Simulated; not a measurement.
# V_H (site 1) (0) in a 72-atom cell of BeH2 (Ibam), part 2 of 2

Wanted: the geometry of V_H (site 1) at charge 0 in BeH2 (Ibam), and the states that it brings. We take a cell of 72 host atoms with 1 H taken out.

Plane-wave PAW DFT, LDA; relaxation and single points of a defect supercell.

So far: Starting point; Relaxation, LDA.

**3. Single point on the relaxed structure**

Level of this step: plane-wave PAW DFT, LDA; single point of a neutral defect supercell on the structure relaxed with LDA.

This run also reports how far each state near the gap is spread, and the spin density at the nuclei.

q0_M1.point/input.yaml reads:

```yaml
crystal:
  checkpoint: "../q0_M1.relax_smeared.run"
  host: checkpoint
basis:
  ecutwfc: 420
  xc_grid: 2
hamiltonian:
  xc: lda
kpoints:
  mp_grid: { grid: [1, 1, 1] }
magnetization:
  spin_polarized: true
  initial_magnetization: 1
  spin_locking: { lock_magnetization: hard }
scf:
  occupations: { method: fermi_dirac, width: 0.01 }
  max_iter: 60
output:
  forces: true
  eigenvalues: true
  charged_corrections:
    epsilon: [3.63, 3.74, 3.59]
    static_epsilon: [4.37, 5.16, 5.26]
    defect_position: [0.748717, 0.406072, 0.340848]
  eigenstates: { localisation: true }
  populations: true
  efg: {}
  band_densities: [{ bands: [v1, v1] }, { bands: [c1, c1] }]
  write_density: true
  write_potential: true
  volumetric_format: npy
  elf: true
checkpoint:
  write: "../q0_M1.point.run"
  compress: false
  write_wavefunctions: false
  write_every: 100000
```

Launch:

```bash
> dft run input.yaml --threads 4 --pin off --max-ram 7536MiB --backend cpu --events-out ev --progress --plain --runs-dir out
```

Numbers of over 12 decimals in the logs are rounded to 6 here.

The log of the run:

```text
[...]
crystal.checkpoint: the structure is that of <dir>, a `relax` run, at its step 6: its result, under lda at a charge of 0 e; 71 atoms read, 0 with a starting moment; no density is read with it (checkpoint.read); crystal.structure_sha256 for this input is
[...]
Crystal: 71 atoms, lattice volume = 502.386 Å³
Basis set: ecut = 420 eV, 9757 PW (Γ), exchange–correlation on 160×120×128 points (8 copies of the dense FFT grid, shifted against one another)
Bands: 119, of which v1, the nominal top of the filled ones, is band 48 counted from 1 (47 counted from 0)
Symmetry: 1 space group operations
[...]
k-points: 1
[...]
Starting moments: Σ|m| = 1 μB on 71 of 71 sites
[...]
SCF iter   1: F=—  HF=-2865.234399 eV  |F-HF|=—  |Δ(HF+E_count)|=         —  Δρ=4.49e-2 (↑4.36e-2 ↓4.49e-2)  dr2=3.45e1  dr2_m=8.83e-2  M=1.000 μB ∫|m|=1.017 μB  β_m=0.30  ethr=3.10e-3  ⟨swp⟩=7.0  Hψ=1424  notcnv=0  defer=38
[...]
SCF iter   8: F=-2852.194972 eV  HF=-2852.194972 eV  |F-HF|=8.97e-10  |Δ(HF+E_count)|=   1.40e-8  Δρ=4.50e-7 (↑4.19e-7 ↓4.50e-7)  dr2=4.38e-9  dr2_m=5.10e-11  M=1.000 μB ∫|m|=1.051 μB  ethr=1.05e-10  ⟨swp⟩=16.5  Hψ=2029  notcnv=0
SCF 1 converged in 8 iterations: F = -2852.194972 eV  dr2 = 4.38e-9
[...]
SCF converged after 8 iterations
Stability checked in part: among states of this total moment the steps that led to this state did not find it unstable. No probe was made; neither looks for a lower state of another moment (fixed_total_moment; see scf.lower_state_search)
Magnetization: 1.0000 μB (48.0000 up, 47.0000 down)
Absolute magnetization: 1.0513 μB (∫|ρ↑−ρ↓|, with the PAW one-centre terms)
[...]
Per-site moments (μB) at R_I (Å): [(0.00153184, 0.586198), (0.000350414, 0.586528), (0.000215933, 0.585408), [... 68 left out ...]
Free energy (F): -2852.194972 eV
[...]
Internal energy: -2852.194972 eV  (E = F + TS)
E sigma→0 (E₀):  -2852.194972 eV
Fermi energy:    2.061514 (↑ 2.822504, ↓ 0.870947) eV
[...]
--- Forces (eV/Å), atoms counted from 1 ---
  atom   1  Be    -0.00016837    -0.00005109    -0.00007642
  atom   2  Be    -0.00044431    -0.00000982    -0.00071425
  [... 1 atom left out ...]
  atom   4  Be    -0.00086502    -0.00023097    -0.00060214
  [... 7 atoms left out ...]
  atom  12  Be    -0.00050649     0.00052187     0.00029653
  [... 19 atoms left out ...]
  atom  32  H      0.00072785    -0.00132902     0.00007349
  [... 6 atoms left out ...]
  atom  39  H     -0.00024142    -0.00007506     0.00040476
  [... 6 atoms left out ...]
  atom  46  H      0.00059262    -0.00087291     0.00023836
  [... 1 atom left out ...]
  atom  48  H      0.00061145    -0.00030506     0.00111833
  [... 3 atoms left out ...]
  atom  52  H      0.00060169    -0.00027998     0.00021970
  [... 5 atoms left out ...]
  atom  58  H     -0.00010423     0.00027174     0.00066172
  [... 9 atoms left out ...]
  atom  68  H      0.00047476    -0.00023263     0.00007775
  [... 1 atom left out ...]
  atom  70  H     -0.00006930    -0.00004281     0.00020052
  [... 1 atom left out ...]
  max |Σ_I F_I| component: 1.22e-5 eV/Å
--- PAW observables at the nuclei: V_zz in 10²¹ V/m², potentials from the cell's mean, atoms counted from 1 ---
  [... 6 lines on atoms farther from the defect left out ...]
  atom   4  Be V_zz =    +0.325871   η = 0.3025   by run symmetry: allowed
            electrostatic potential = -236.541803 V   contact ρ = 232.438988 e/Å³   contact ρ_s (e/Å³): all electrons +0.316532, valence +0.413025
  [... 14 lines on atoms farther from the defect left out ...]
  atom  12  Be V_zz =    +0.370999   η = 0.2877   by run symmetry: allowed
[...]
atom  32  H  V_zz =    +1.119824   η = 0.6005   by run symmetry: allowed
[...]
atom  39  H  V_zz =    +1.134469   η = 0.6322   by run symmetry: allowed
[...]
atom  46  H  V_zz =    +1.257110   η = 0.4954   by run symmetry: allowed
[...]
atom  48  H  V_zz =    +1.245376   η = 0.5123   by run symmetry: allowed
[...]
atom  52  H  V_zz =    +1.346906   η = 0.4646   by run symmetry: allowed
[...]
atom  58  H  V_zz =    +1.212525   η = 0.5168   by run symmetry: allowed
[...]
atom  68  H  V_zz =    +1.233121   η = 0.5362   by run symmetry: allowed
[...]
atom  70  H  V_zz =    +1.179479   η = 0.5421   by run symmetry: allowed
[...]
--- Band table (eV) ---
[...]
--- Löwdin populations: 71 sites ---
  site symbol       q [e]    m [muB]
     0     Be      0.5861     0.0034
     1     Be      0.5827    -0.0003
  [... 1 atom left out ...]
     3     Be      0.7315     0.1824
  [... 7 atoms left out ...]
    11     Be      0.7069     0.1812
  [... 19 atoms left out ...]
    31      H      1.5680    -0.0022
  [... 6 atoms left out ...]
    38      H      1.5715     0.0156
  [... 6 atoms left out ...]
    45      H      1.5792     0.0003
  [... 1 atom left out ...]
    47      H      1.5806     0.0098
  [... 3 atoms left out ...]
    51      H      1.5830     0.0048
  [... 5 atoms left out ...]
    57      H      1.5806     0.0004
  [... 9 atoms left out ...]
    67      H      1.5802     0.0135
  [... 1 atom left out ...]
    69      H      1.5773     0.0016
  [... 1 atom left out ...]
  spilling = 0.070251 (of n_electrons = 95.000000)
--- Band densities, each state counted as filled ---
  window                                       electrons  max residual (eV)  cut levels
  bands: [v1, v1]                    1.000000 + 1.000000             1.4e-4           0
  bands: [c1, c1]                    1.000000 + 1.000000             1.1e-4           0
```

Run time: 7.1 s. Hardware: 4 threads of Intel Xeon 6975P-C (Granite Rapids), shared host; peak memory 0.82 GiB; 25 s of CPU time.

From eigenstates.tsv, first k-point; energies on the run's zero. The participation number counts the atoms that a state is spread over, of 71; bands count from 0.

| spin | band | energy (eV) | occupation | participation | largest share on | share |
| --- | --- | --- | --- | --- | --- | --- |
| down | 41 | -1.421 | 1.00 | 24.0 | H43 | 0.12 |
| down | 42 | -1.380 | 1.00 | 42.7 | H46 | 0.04 |
| down | 43 | -1.305 | 1.00 | 24.0 | H34 | 0.08 |
| down | 44 | -1.256 | 1.00 | 32.4 | H67 | 0.05 |
| down | 45 | -1.184 | 1.00 | 34.5 | H53 | 0.05 |
| down | 46 | -0.838 | 1.00 | 59.4 | H70 | 0.03 |
| down | 47 | 2.579 | 0.00 | 8.1 | Be12 | 0.24 |
| down | 48 | 4.134 | 0.00 | 63.8 | H49 | 0.02 |
| down | 49 | 4.518 | 0.00 | 62.9 | H32 | 0.03 |
| down | 50 | 4.898 | 0.00 | 58.0 | H56 | 0.03 |
| down | 51 | 5.158 | 0.00 | 61.8 | H46 | 0.03 |
| up | 42 | -1.403 | 1.00 | 45.2 | H53 | 0.04 |
| up | 43 | -1.315 | 1.00 | 22.5 | H34 | 0.08 |
| up | 44 | -1.273 | 1.00 | 31.4 | H67 | 0.06 |
| up | 45 | -1.207 | 1.00 | 34.4 | H45 | 0.05 |
| up | 46 | -0.861 | 1.00 | 58.5 | H70 | 0.03 |
| up | 47 | 1.544 | 1.00 | 6.7 | Be12 | 0.27 |
| up | 48 | 4.101 | 0.00 | 64.0 | H49 | 0.02 |
| up | 49 | 4.478 | 0.00 | 64.7 | H32 | 0.02 |
| up | 50 | 4.869 | 0.00 | 58.3 | H51 | 0.03 |
| up | 51 | 5.114 | 0.00 | 63.7 | Be12 | 0.03 |
| up | 52 | 5.191 | 0.00 | 59.8 | H55 | 0.03 |

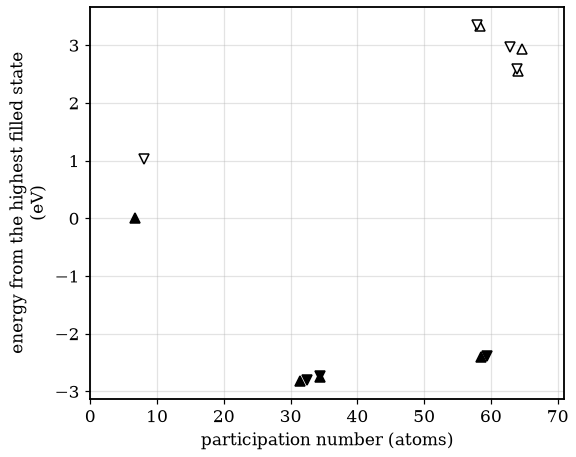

States next to the filling edge at the first k-point: energy against spread. Filled marks are occupied, open marks empty; triangles up and down are the spins.

Under LDA at the zone centre alone, the highest filled state is spin up, spread over 7 of 71 atoms, and the lowest empty one, 1.04 eV above it, is spin down, spread over 8 of 71 atoms.

Valence electrons by atom (Löwdin), nearest atoms first, with the excess over far atoms of the same element, which can also hold differences between inequivalent host sites (the log counts sites from 0):

| atom | distance from the centre (Å) | electrons | excess |
| --- | --- | --- | --- |
| Be12 | 1.44 | 0.707 | 0.132 |
| Be4 | 1.49 | 0.731 | 0.156 |
| H32 | 2.05 | 1.568 | -0.012 |
| H52 | 2.10 | 1.583 | 0.003 |
| H68 | 2.32 | 1.580 | 0.000 |
| H39 | 2.33 | 1.572 | -0.009 |
| H48 | 2.37 | 1.581 | 0.000 |
| H46 | 2.38 | 1.579 | -0.001 |

The largest moments in the atoms' spheres: Be4 0.04, Be12 0.04, H60 0.01, H43 0.01, Be17 0.00, H48 0.00 μB.

Isotropic hyperfine couplings from the contact spin densities (Fermi contact term with core polarisation, no dipolar part), the largest:

| atom | isotope | distance from the centre (Å) | contact spin density (e/Å³) | A (MHz) |
| --- | --- | --- | --- | --- |
| H60 | 1H | 2.60 | 0.0654 | 43.3 |
| Be12 | 9Be | 1.44 | 0.363 | -33.8 |
| Be4 | 9Be | 1.49 | 0.317 | -29.5 |
| H43 | 1H | 4.22 | 0.0280 | 18.5 |
| H32 | 1H | 2.05 | -0.0175 | -11.6 |
| H35 | 1H | 3.33 | 0.0171 | 11.3 |
| H66 | 1H | 4.20 | 0.0166 | 11.0 |
| H70 | 1H | 2.43 | 0.0159 | 10.5 |
| H62 | 1H | 3.91 | 0.0145 | 9.6 |
| H64 | 1H | 4.13 | 0.0145 | 9.6 |

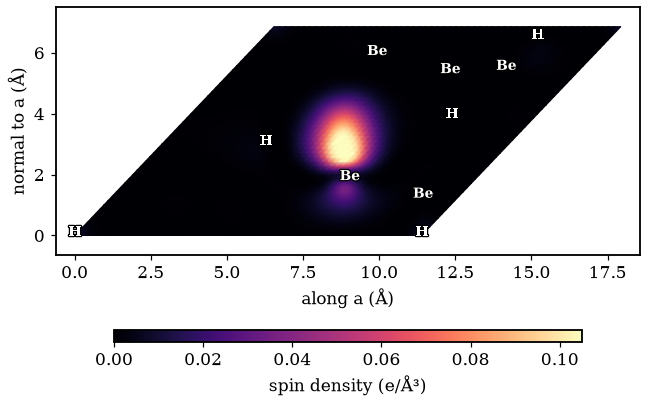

Spin density in the ac plane at fractional y = 0.406, through the centre, with atoms of Be and H within 0.45 Å of it.

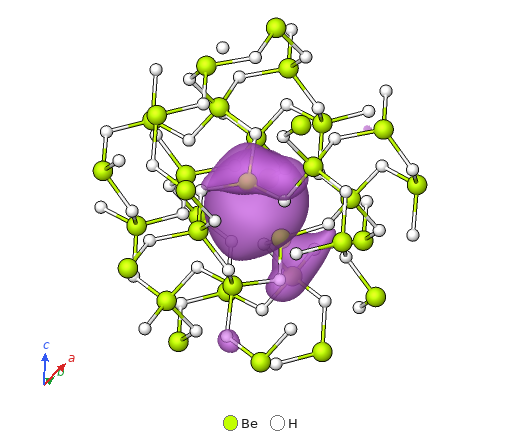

Surface of spin density = 0.0097 e/Å³, which holds about 70 % of the integral of its size. Atoms within 5.5 Å of the centre are drawn. Bonds to atoms that aren't drawn are left out.

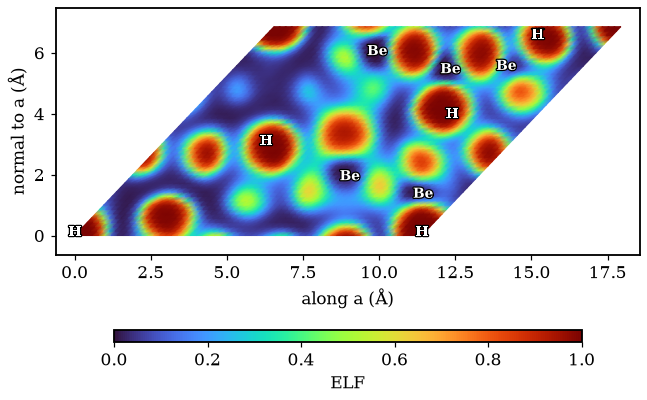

ELF in the ac plane at fractional y = 0.406, through the centre, with atoms of Be and H within 0.45 Å of it. It is the smooth field of the valence electrons, not physical close to the nuclei.

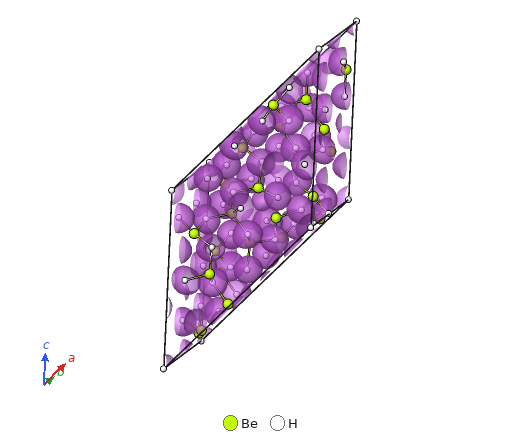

Surface of ELF = 0.85. Bonds to atoms that aren't drawn are left out.

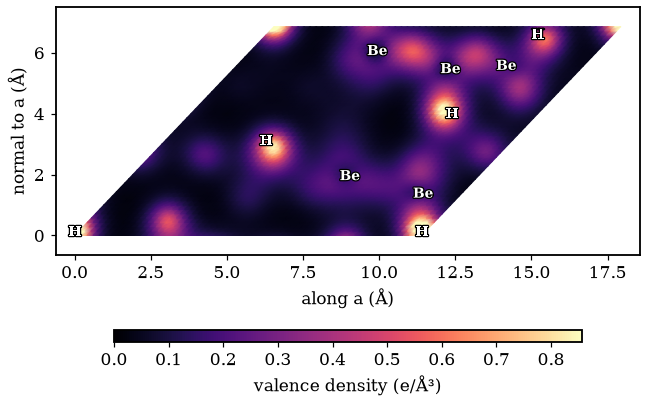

Valence density in the ac plane at fractional y = 0.406, through the centre, with atoms of Be and H within 0.45 Å of it. It is the smooth field of the valence electrons, not physical close to the nuclei.

From the caveats of place-levels on the LDA run of this state at the zone centre alone, each cut to its opening words:

- charge 0 (1 μB): its only k-point is the zone centre, where a defect's energies can be off by tenths of an eV or more
- charge 0 (1 μB): its displacements don't fall off away from the defect: farther atoms stand 0.021 Å off the host's places

**4. Results**

```json
{"charge": "0", "total moment": "1.00 μB, locked in the input", "energy gained in the first finished relaxation of this state as set up": "0.33 eV, from the randomly displaced start", "largest displacement from the ideal sites": "0.28 Å", "atoms nearest to the centre": "Be 1.44, Be 1.49, H 2.05, H 2.10, H 2.32, H 2.33, H 2.37, H 2.38 Å", "highest filled state at the first k-point": "spin up, spread over 7 of 71 atoms", "lowest empty state at the first k-point": "1.04 eV above it, spin down, spread over 8 of 71 atoms", "largest contact hyperfine coupling": "43 MHz (1H, H60)"}
```

What this shows: At charge 0 the cell relaxes by 0.33 eV from its start (a figure that depends in part on that start) in its first finished relaxation; after the last one (LDA) atoms stand up to 0.28 Å from the ideal sites; at the first k-point the highest filled state is spread over 7 of 71 atoms and the lowest empty one lies 1.04 eV above it. place-levels (LDA) holds charge 0 at 1 μB. The energy fell by 0.330 eV from the randomly displaced start; against the sites as typed, H52 ends farthest off, by 0.28 Å, once the mean shift is taken out. Limits: sampling at the zone centre alone can move energies of charged and open-shell states by tenths of an eV or more in cells of this size; the images are only 7.8 Å apart; LDA makes the gap too small and tends to spread out bound carriers.

[Logs are printed without paths, hosts, clocks, repeated set-up lines and the standing remarks that a program may print on its own settings, such as how far it seeks lower states.]

[Hosts, paths, dates, database ids (printed as entryN), source tags and the programs' standing remarks are cut or masked in the printed files.]

[A defect's name tells the site on which it was built; relaxed atoms can leave that site.]

[For some hosts the program warned that the k-mesh of the response run may be too coarse for force constants and the static dielectric constant; such warnings are not shown here.]
